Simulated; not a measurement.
**Run report: Cd$_{3}$Ge, geometry relaxation (part 1 of 2)**

System: Cd$_{3}$Ge (Pm-3m, 4 atoms in the cell).
Method: DFT PBEsol, scalar-relativistic, plane waves, PAW, no spin polarisation.

The structure was made by swapping elements on the sites of another compound; it need not be a known phase. It belongs to a series of runs on one base structure; here: Ni -> Cd on all its sites, cell and atoms relaxed. Figures and captions count atoms from 1; the log counts them from 0 in places.

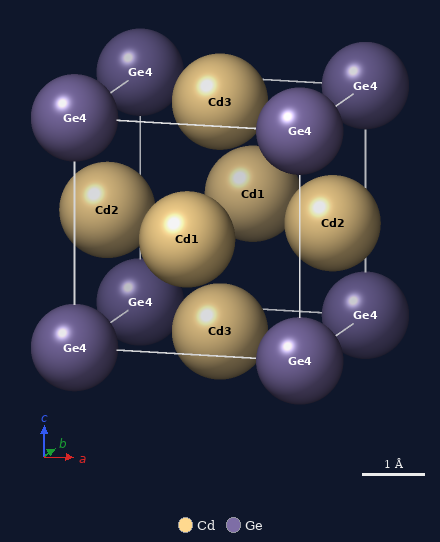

**Figure 1.** The starting structure (spheres-only view of the cell of the calculation, seen slightly off an axis; atoms are numbered from 1 in the order of the input). An atom can appear more than once, as a periodic image.

### The input
```yaml
crystal:
  lattice:
    - [3.8079327765, 0.0, 0.0]
    - [0.0, 3.8079327765, 0.0]
    - [0.0, 0.0, 3.8079327765]
  atoms:
    - { symbol: Cd, position: [0.5, 0.0, 0.5] }
    - { symbol: Cd, position: [0.0, 0.5, 0.5] }
    - { symbol: Cd, position: [0.5, 0.5, 0.0] }
    - { symbol: Ge, position: [0.0, 0.0, 0.0] }
basis:
  ecutwfc: 420
kpoints:
  mp_grid: { grid: [6, 6, 6] }
hamiltonian:
  xc: pbesol
scf:
  occupations: { method: gaussian, width: 0.1 }
output:
  forces: true
  stress: true
  eigenvalues: true
relax:
  adjacent_minimum: "off"
  f_tol: 0.05
  max_steps: 60
  cell: { stress_tol: 0.5 }
```

Launched with:
```bash
dft run input.yaml --threads 1 --pin off --max-ram 2560MiB --backend cpu --events-out ev --progress --plain --runs-dir out
```

### The program's output
```
Engine: dft, aarch64-unknown-linux-gnu
Pseudopotentials: kind: paw
Pseudopotential: Cd, paw, valence charge 20, recommended cutoff 420 eV (normal), Cd.paw
Pseudopotential: Ge, paw, valence charge 14, recommended cutoff 420 eV (normal), Ge.paw
Functional definition: PBEsol
  exchange = pbesol_x
  correlation = pbesol_c
Crystal: 4 atoms, lattice volume = 55.216 Å³
Basis set: ecut = 420 eV, 1045 PW (Γ), exchange–correlation on 54×54×54 points (8 copies of the dense FFT grid, shifted against one another)
Bands: 45, of which v1, the nominal top of the filled ones, is band 37 counted from 1 (36 counted from 0)
Symmetry: 48 space group operations
Space group: Pm-3m (ITA 221), of the structure as read, at distance tolerance 3.8e-5 Å
k-points: 20 of 216
Non-local potential: Cd, projectors of the file, l = 0: 3, l = 1: 2, l = 2: 2, l = 3: 1
Non-local potential: Ge, projectors of the file, l = 0: 2, l = 1: 2, l = 2: 3, l = 3: 1
PAW form: soft (Blöchl's): semilocal exchange-correlation on the pseudo side does not see the compensation charge
PAW frozen core: Cd, regenerated for the run's functional, and the local potential with it (the file was generated under x = pbe(κ = 0.804, μ = 0.2195149727645171), c = pbe(β = 0.06672455060314922))
PAW frozen core: Ge, regenerated for the run's functional, and the local potential with it (the file was generated under x = pbe(κ = 0.804, μ = 0.2195149727645171), c = pbe(β = 0.06672455060314922))
PAW one-centre angular grid: Cd, 590 points (default); XC on 64 Gauss nodes
PAW one-centre angular grid: Ge, 590 points (default); XC on 64 Gauss nodes
Initial density: superposition of atomic densities (neutral atoms: chi_scale 0, normalization atom), corrected by the library's trained network
Initial wavefunctions: pseudopotential atomic-orbital guess
Functional: x = pbesol(κ = 0.804, μ = 0.12345679012345678), c = pbesol(β = 0.046)
SCF iter   1: F=—  HF=-28801.073832 eV  |F-HF|=—  |Δ(HF+E_count)|=         —  Δρ=8.25e-3  dr2=2.67e-2  ethr=1.77e-3  ⟨swp⟩=6.6  Hψ=3188  notcnv=0  defer=6
preconditioner: auto → Kerker (q_TF=auto, 2.865 Å⁻¹)  [metal: Δε(μ)=0.077 eV  Ē_g=18.332 eV  σ=0.100 eV  W_gap=0.41  n_scr=26 (ndim 8)  ℏωp=35.3 eV  f_vac=0.000  D(μ)=3.40/eV (n_scr^D=32)]
SCF iter   2: F=—  HF=-28801.066098 eV  |F-HF|=—  |Δ(HF+E_count)|=   7.73e-3  Δρ=3.06e-3  dr2=3.90e-3  ethr=3.61e-5  ⟨swp⟩=2.3  Hψ=1487  notcnv=0  defer=5
SCF iter   3: F=—  HF=-28801.065133 eV  |F-HF|=—  |Δ(HF+E_count)|=   9.65e-4  Δρ=9.57e-4  dr2=4.15e-4  ethr=5.27e-6  ⟨swp⟩=2.0  Hψ=1146  notcnv=0  defer=5
SCF iter   4: F=—  HF=-28801.065076 eV  |F-HF|=—  |Δ(HF+E_count)|=   5.67e-5  Δρ=2.26e-4  dr2=3.29e-5  ethr=5.61e-7  ⟨swp⟩=2.0  Hψ=1351  notcnv=0  defer=5
SCF iter   5: F=—  HF=-28801.065036 eV  |F-HF|=—  |Δ(HF+E_count)|=   3.99e-5  Δρ=9.70e-5  dr2=9.81e-6  ethr=4.44e-8  ⟨swp⟩=2.0  Hψ=1353  notcnv=0  defer=5
SCF iter   6: F=—  HF=-28801.065033 eV  |F-HF|=—  |Δ(HF+E_count)|=   2.93e-6  Δρ=2.92e-5  dr2=5.54e-7  ethr=1.33e-8  ⟨swp⟩=2.6  Hψ=1335  notcnv=0  defer=5
SCF iter   7: F=-28801.065033 eV  HF=-28801.065033 eV  |F-HF|=1.06e-8  |Δ(HF+E_count)|=   1.67e-7  Δρ=5.81e-6  dr2=2.08e-8  ethr=1.35e-10  ⟨swp⟩=7.8  Hψ=3677  notcnv=0
SCF 1 converged in 7 iterations: F = -28801.065033 eV  dr2 = 2.08e-8
  greatest PAW one-centre occupation: 1.000 electrons in one spin orbital (limit 2), on the Cd atom at site 1 (counted from 0), in its partial waves of l = 0
relax step   1: F+E_penalty+E_count = -28801.06503331 eV  Δ(F+E_penalty+E_count) = +0.000e0 eV  max|allowed force component| = 5.096e-29 eV/Å  Δτ_max = 0.0000 Å  P = +72.571 GPa  Ω = 55.216 Å³  (7 SCF iters, dr2 threshold 1.00e-7 eV, accepted)
Crystal: 4 atoms, lattice volume = 63.692 Å³
Basis set: ecut = 420 eV, 1237 PW (Γ), exchange–correlation on 54×54×54 points (8 copies of the dense FFT grid, shifted against one another)
Initial density: handed on by an earlier stage of this run
Initial wavefunctions: those handed on with the density
iter 1 solved again at ethr=2.11e-4 eV; its pass at ethr=3.10e-3 eV (dr2=1.56e-1 eV) is discarded
SCF iter   1: F=—  HF=-28803.784863 eV  |F-HF|=—  |Δ(HF+E_count)|=         —  Δρ=1.21e-2  dr2=1.58e-1  ethr=2.11e-4  ⟨swp⟩=1.6  Hψ=4466  notcnv=0
preconditioner: auto → Resta (q_TF=auto, 2.797 Å⁻¹)  ε∞=4.6  [insulator: Δε(μ)=0.165 eV  Ē_g=17.371 eV  σ=0.100 eV  W_gap=0.61  n_scr=26 (ndim 8)  ℏωp=32.9 eV  f_vac=0.000  D(μ)=1.81/eV (n_scr^D=18)  ε∞_Penn≈4.6]
SCF iter   2: F=—  HF=-28803.743797 eV  |F-HF|=—  |Δ(HF+E_count)|=   4.11e-2  Δρ=5.14e-3  dr2=2.49e-2  ethr=2.11e-4  ⟨swp⟩=2.2  Hψ=1378  notcnv=0
SCF iter   3: F=—  HF=-28803.736201 eV  |F-HF|=—  |Δ(HF+E_count)|=   7.60e-3  Δρ=1.56e-3  dr2=1.24e-3  ethr=3.37e-5  ⟨swp⟩=1.7  Hψ=1050  notcnv=0
SCF iter   4: F=—  HF=-28803.736016 eV  |F-HF|=—  |Δ(HF+E_count)|=   1.85e-4  Δρ=4.50e-4  dr2=1.04e-4  ethr=1.67e-6  ⟨swp⟩=2.0  Hψ=1407  notcnv=0
SCF iter   5: F=—  HF=-28803.735977 eV  |F-HF|=—  |Δ(HF+E_count)|=   3.88e-5  Δρ=1.73e-4  dr2=8.08e-6  ethr=1.41e-7  ⟨swp⟩=2.0  Hψ=1369  notcnv=0
SCF iter   6: F=-28803.735972 eV  HF=-28803.735972 eV  |F-HF|=1.67e-8  |Δ(HF+E_count)|=   4.78e-6  Δρ=2.90e-5  dr2=3.71e-7  ethr=5.41e-10  ⟨swp⟩=5.9  Hψ=4015  notcnv=0
SCF 2 converged in 6 iterations: F = -28803.735972 eV  dr2 = 3.71e-7
  greatest PAW one-centre occupation: 1.000 electrons in one spin orbital (limit 2), on the Cd atom at site 2 (counted from 0), in its partial waves of l = 0
relax step   2: F+E_penalty+E_count = -28803.73597229 eV  Δ(F+E_penalty+E_count) = -2.671e0 eV  max|allowed force component| = 1.039e-29 eV/Å  Δτ_max = 0.0000 Å  P = +33.207 GPa  Ω = 63.692 Å³  energy of the carried Pulay correction = -3.834e-3 eV  (6 SCF iters, dr2 threshold 4.00e-7 eV, accepted)
Crystal: 4 atoms, lattice volume = 73.121 Å³
Basis set: ecut = 420 eV, 1365 PW (Γ), exchange–correlation on 54×54×54 points (8 copies of the dense FFT grid, shifted against one another)
iter 1 solved again at ethr=1.29e-4 eV; its pass at ethr=3.10e-3 eV (dr2=9.53e-2 eV) is discarded
SCF iter   1: F=—  HF=-28804.971985 eV  |F-HF|=—  |Δ(HF+E_count)|=         —  Δρ=8.94e-3  dr2=9.63e-2  ethr=1.29e-4  ⟨swp⟩=1.8  Hψ=4839  notcnv=0
preconditioner: auto → Resta (q_TF=auto, 2.734 Å⁻¹)  ε∞=4.5  [insulator: Δε(μ)=0.178 eV  Ē_g=16.446 eV  σ=0.100 eV  W_gap=0.66  n_scr=26 (ndim 8)  ℏωp=30.7 eV  f_vac=0.000  D(μ)=1.69/eV (n_scr^D=6)  ε∞_Penn≈4.5]
SCF iter   2: F=—  HF=-28804.945372 eV  |F-HF|=—  |Δ(HF+E_count)|=   2.66e-2  Δρ=3.52e-3  dr2=1.32e-2  ethr=1.29e-4  ⟨swp⟩=2.0  Hψ=1316  notcnv=0
SCF iter   3: F=—  HF=-28804.940743 eV  |F-HF|=—  |Δ(HF+E_count)|=   4.63e-3  Δρ=1.18e-3  dr2=9.01e-4  ethr=1.79e-5  ⟨swp⟩=2.3  Hψ=1325  notcnv=0
SCF iter   4: F=—  HF=-28804.940489 eV  |F-HF|=—  |Δ(HF+E_count)|=   2.53e-4  Δρ=3.41e-4  dr2=7.54e-5  ethr=1.22e-6  ⟨swp⟩=2.1  Hψ=1440  notcnv=0
SCF iter   5: F=—  HF=-28804.940418 eV  |F-HF|=—  |Δ(HF+E_count)|=   7.13e-5  Δρ=1.36e-4  dr2=7.91e-6  ethr=1.02e-7  ⟨swp⟩=2.0  Hψ=1389  notcnv=0
SCF iter   6: F=-28804.940417 eV  HF=-28804.940417 eV  |F-HF|=1.15e-8  |Δ(HF+E_count)|=   7.40e-7  Δρ=2.11e-5  dr2=1.94e-7  ethr=5.41e-10  ⟨swp⟩=5.3  Hψ=4120  notcnv=0
SCF 3 converged in 6 iterations: F = -28804.940417 eV  dr2 = 1.94e-7
  greatest PAW one-centre occupation: 1.000 electrons in one spin orbital (limit 2), on the Cd atom at site 0 (counted from 0), in its partial waves of l = 0
relax step   3: F+E_penalty+E_count = -28804.94041736 eV  Δ(F+E_penalty+E_count) = -1.204e0 eV  max|allowed force component| = 2.179e-29 eV/Å  Δτ_max = 0.0000 Å  P = +10.236 GPa  Ω = 73.121 Å³  energy of the carried Pulay correction = -7.510e-3 eV  (6 SCF iters, dr2 threshold 4.00e-7 eV, accepted)
Crystal: 4 atoms, lattice volume = 78.275 Å³
Basis set: ecut = 420 eV, 1551 PW (Γ), exchange–correlation on 54×54×54 points (8 copies of the dense FFT grid, shifted against one another)
iter 1 solved again at ethr=1.78e-5 eV; its pass at ethr=3.10e-3 eV (dr2=1.32e-2 eV) is discarded
SCF iter   1: F=—  HF=-28805.137149 eV  |F-HF|=—  |Δ(HF+E_count)|=         —  Δρ=3.47e-3  dr2=1.54e-2  ethr=1.78e-5  ⟨swp⟩=2.3  Hψ=4672  notcnv=0
preconditioner: auto → Resta (q_TF=auto, 2.703 Å⁻¹)  ε∞=4.4  [insulator: Δε(μ)=0.221 eV  Ē_g=15.993 eV  σ=0.100 eV  W_gap=0.76  n_scr=26 (ndim 8)  ℏωp=29.7 eV  f_vac=0.000  D(μ)=1.83/eV (n_scr^D=6)  ε∞_Penn≈4.4]
SCF iter   2: F=—  HF=-28805.132753 eV  |F-HF|=—  |Δ(HF+E_count)|=   4.40e-3  Δρ=1.48e-3  dr2=2.24e-3  ethr=1.78e-5  ⟨swp⟩=2.0  Hψ=1253  notcnv=0
SCF iter   3: F=—  HF=-28805.131857 eV  |F-HF|=—  |Δ(HF+E_count)|=   8.96e-4  Δρ=4.73e-4  dr2=1.58e-4  ethr=3.03e-6  ⟨swp⟩=2.2  Hψ=1329  notcnv=0
SCF iter   4: F=—  HF=-28805.131672 eV  |F-HF|=—  |Δ(HF+E_count)|=   1.86e-4  Δρ=1.45e-4  dr2=1.57e-5  ethr=2.13e-7  ⟨swp⟩=2.0  Hψ=1403  notcnv=0
SCF iter   5: F=—  HF=-28805.131666 eV  |F-HF|=—  |Δ(HF+E_count)|=   5.49e-6  Δρ=5.28e-5  dr2=1.38e-6  ethr=2.12e-8  ⟨swp⟩=2.0  Hψ=1388  notcnv=0
SCF iter   6: F=-28805.131666 eV  HF=-28805.131666 eV  |F-HF|=5.36e-9  |Δ(HF+E_count)|=   2.42e-9  Δρ=9.00e-6  dr2=4.40e-8  ethr=5.41e-10  ⟨swp⟩=5.0  Hψ=3213  notcnv=0
SCF 4 converged in 6 iterations: F = -28805.131666 eV  dr2 = 4.40e-8
relax step   4: F+E_penalty+E_count = -28805.13166616 eV  Δ(F+E_penalty+E_count) = -1.912e-1 eV  max|allowed force component| = 2.676e-29 eV/Å  Δτ_max = 0.0000 Å  P = +2.076 GPa  Ω = 78.275 Å³  energy of the carried Pulay correction = -9.304e-3 eV  (6 SCF iters, dr2 threshold 4.00e-7 eV, accepted)
Crystal: 4 atoms, lattice volume = 79.704 Å³
iter 1 solved again at ethr=1.01e-6 eV; its pass at ethr=3.10e-3 eV (dr2=7.50e-4 eV) is discarded
SCF iter   1: F=—  HF=-28805.141259 eV  |F-HF|=—  |Δ(HF+E_count)|=         —  Δρ=8.35e-4  dr2=9.04e-4  ethr=1.01e-6  ⟨swp⟩=2.0  Hψ=4524  notcnv=0
preconditioner: auto → Resta (q_TF=auto, 2.695 Å⁻¹)  ε∞=4.4  [insulator: Δε(μ)=0.225 eV  Ē_g=15.863 eV  σ=0.100 eV  W_gap=0.74  n_scr=26 (ndim 8)  ℏωp=29.4 eV  f_vac=0.000  D(μ)=1.83/eV (n_scr^D=6)  ε∞_Penn≈4.4]
SCF iter   2: F=—  HF=-28805.140996 eV  |F-HF|=—  |Δ(HF+E_count)|=   2.63e-4  Δρ=3.83e-4  dr2=1.38e-4  ethr=1.01e-6  ⟨swp⟩=2.0  Hψ=1234  notcnv=0
SCF iter   3: F=—  HF=-28805.140780 eV  |F-HF|=—  |Δ(HF+E_count)|=   2.16e-4  Δρ=1.20e-4  dr2=1.13e-5  ethr=1.87e-7  ⟨swp⟩=2.0  Hψ=1222  notcnv=0
SCF iter   4: F=—  HF=-28805.140774 eV  |F-HF|=—  |Δ(HF+E_count)|=   5.78e-6  Δρ=4.09e-5  dr2=1.29e-6  ethr=1.53e-8  ⟨swp⟩=2.0  Hψ=1407  notcnv=0
SCF iter   5: F=-28805.140774 eV  HF=-28805.140774 eV  |F-HF|=1.73e-8  |Δ(HF+E_count)|=   2.96e-7  Δρ=1.48e-5  dr2=1.14e-7  ethr=5.41e-10  ⟨swp⟩=5.0  Hψ=3597  notcnv=0
SCF 5 converged in 5 iterations: F = -28805.140774 eV  dr2 = 1.14e-7
relax step   5: F+E_penalty+E_count = -28805.14077393 eV  Δ(F+E_penalty+E_count) = -9.108e-3 eV  max|allowed force component| = 3.813e-30 eV/Å  Δτ_max = 0.0000 Å  P = +0.087 GPa  Ω = 79.704 Å³  energy of the carried Pulay correction = -9.778e-3 eV  (5 SCF iters, dr2 threshold 4.00e-7 eV, accepted)
Basis set: ecut = 420 eV, 1551 PW (Γ), exchange–correlation on 60×60×60 points (8 copies of the dense FFT grid, shifted against one another)
Initial wavefunctions: pseudopotential atomic-orbital guess (no wavefunctions were taken with the density)
iter 1 solved again at ethr=1.39e-6 eV; its pass at ethr=3.10e-3 eV (dr2=1.03e-3 eV) is discarded
SCF iter   1: F=—  HF=-28805.215413 eV  |F-HF|=—  |Δ(HF+E_count)|=         —  Δρ=4.82e-3  dr2=1.03e-3  ethr=1.39e-6  ⟨swp⟩=2.3  Hψ=4641  notcnv=0
preconditioner: auto → Resta (q_TF=auto, 2.695 Å⁻¹)  ε∞=4.4  [insulator: Δε(μ)=0.226 eV  Ē_g=15.853 eV  σ=0.100 eV  W_gap=0.73  n_scr=26 (ndim 8)  ℏωp=29.4 eV  f_vac=0.000  D(μ)=1.82/eV (n_scr^D=6)  ε∞_Penn≈4.4]
SCF iter   2: F=—  HF=-28805.227320 eV  |F-HF|=—  |Δ(HF+E_count)|=   1.19e-2  Δρ=2.41e-3  dr2=2.70e-4  ethr=1.39e-6  ⟨swp⟩=2.0  Hψ=1513  notcnv=0
SCF iter   3: F=—  HF=-28805.230857 eV  |F-HF|=—  |Δ(HF+E_count)|=   3.54e-3  Δρ=8.67e-4  dr2=4.57e-5  ethr=3.65e-7  ⟨swp⟩=2.0  Hψ=1017  notcnv=0
SCF iter   4: F=—  HF=-28805.231383 eV  |F-HF|=—  |Δ(HF+E_count)|=   5.26e-4  Δρ=7.93e-5  dr2=2.73e-6  ethr=6.18e-8  ⟨swp⟩=2.0  Hψ=1399  notcnv=0
SCF iter   5: F=—  HF=-28805.231386 eV  |F-HF|=—  |Δ(HF+E_count)|=   3.47e-6  Δρ=2.91e-5  dr2=1.89e-7  ethr=3.69e-9  ⟨swp⟩=2.0  Hψ=1393  notcnv=0
SCF iter   6: F=-28805.231387 eV  HF=-28805.231387 eV  |F-HF|=5.00e-9  |Δ(HF+E_count)|=   4.50e-7  Δρ=3.58e-6  dr2=3.72e-9  ethr=5.41e-12  ⟨swp⟩=3.4  Hψ=3933  notcnv=0
SCF 6 converged in 6 iterations: F = -28805.231387 eV  dr2 = 3.72e-9
relax step   6: F+E_penalty+E_count = -28805.23138655 eV  Δ(F+E_penalty+E_count) = -9.061e-2 eV  max|allowed force component| = 1.469e-29 eV/Å  Δτ_max = 0.0000 Å  P = +2.661 GPa  Ω = 79.704 Å³  stress off target by 2.66e0 GPa  SCF on the basis re-selected at this cell (its energy is not comparable with the rows above)  (6 SCF iters)
basis re-selected at this cell: Δ(F+E_penalty+E_count) = -9.061e-2 eV, ΔP = +2.574 GPa vs the last step (what re-selecting the basis moved, of the pressure what is left beyond the Pulay correction that the steps carried, after the strain that the cell walked since its last selection, with what the two solves' SCF thresholds leave and, on support functions, any second-order correction that the steps lacked; it is no measure of the basis error at this ecutwfc). The dense FFT grid was sized anew with the basis: this SCF ran on 30×30×30 points, the steps before it on 27×27×27, so part of this shift can come from that change (see relax.cell in the input reference). This SCF's stress stands 2.66e0 GPa from its target on what of the cell is left free (relax.cell.stress_tol is 5.00e-1 GPa) and its largest allowed force component is 1.47e-29 eV/Å (relax.f_tol is 5.00e-2 eV/Å): not within both, so this SCF does not close the relaxation
Crystal: 4 atoms, lattice volume = 81.667 Å³
Basis set: ecut = 420 eV, 1575 PW (Γ), exchange–correlation on 60×60×60 points (8 copies of the dense FFT grid, shifted against one another)
iter 1 solved again at ethr=2.17e-6 eV; its pass at ethr=3.10e-3 eV (dr2=1.61e-3 eV) is discarded
SCF iter   1: F=—  HF=-28805.252742 eV  |F-HF|=—  |Δ(HF+E_count)|=         —  Δρ=1.23e-3  dr2=1.76e-3  ethr=2.17e-6  ⟨swp⟩=1.4  Hψ=4031  notcnv=0
preconditioner: auto → Resta (q_TF=auto, 2.684 Å⁻¹)  ε∞=4.4  [insulator: Δε(μ)=0.223 eV  Ē_g=15.721 eV  σ=0.100 eV  W_gap=0.75  n_scr=26 (ndim 8)  ℏωp=29.1 eV  f_vac=0.000  D(μ)=1.86/eV (n_scr^D=6)  ε∞_Penn≈4.4]
SCF iter   2: F=—  HF=-28805.252249 eV  |F-HF|=—  |Δ(HF+E_count)|=   4.93e-4  Δρ=3.98e-4  dr2=1.93e-4  ethr=2.17e-6  ⟨swp⟩=2.0  Hψ=1233  notcnv=0
SCF iter   3: F=—  HF=-28805.252220 eV  |F-HF|=—  |Δ(HF+E_count)|=   2.89e-5  Δρ=1.57e-4  dr2=1.89e-5  ethr=2.60e-7  ⟨swp⟩=2.5  Hψ=1283  notcnv=0
SCF iter   4: F=—  HF=-28805.252215 eV  |F-HF|=—  |Δ(HF+E_count)|=   4.58e-6  Δρ=3.69e-5  dr2=8.77e-7  ethr=2.56e-8  ⟨swp⟩=2.1  Hψ=1298  notcnv=0
SCF iter   5: F=-28805.252215 eV  HF=-28805.252215 eV  |F-HF|=2.18e-7  |Δ(HF+E_count)|=   7.49e-9  Δρ=1.28e-5  dr2=7.99e-8  ethr=5.41e-10  ⟨swp⟩=5.0  Hψ=3380  notcnv=0
SCF 7 converged in 5 iterations: F = -28805.252215 eV  dr2 = 7.99e-8
relax step   7: F+E_penalty+E_count = -28805.25221489 eV  Δ(F+E_penalty+E_count) = -2.083e-2 eV  max|allowed force component| = 2.273e-29 eV/Å  Δτ_max = 0.0000 Å  P = +0.870 GPa  Ω = 81.667 Å³  energy of the carried Pulay correction = -5.376e-4 eV  (5 SCF iters, dr2 threshold 4.00e-7 eV, accepted)
Crystal: 4 atoms, lattice volume = 82.656 Å³
iter 1 solved again at ethr=5.23e-7 eV; its pass at ethr=3.10e-3 eV (dr2=3.87e-4 eV) is discarded
```

Run time: the PBEsol cell relaxation behind this (4 atoms in its input) needed 32 s of wall time on one thread of Arm Neoverse V1, with a peak memory of 0.37 GiB. The host was shared, so the time is rough. The program was a development build.
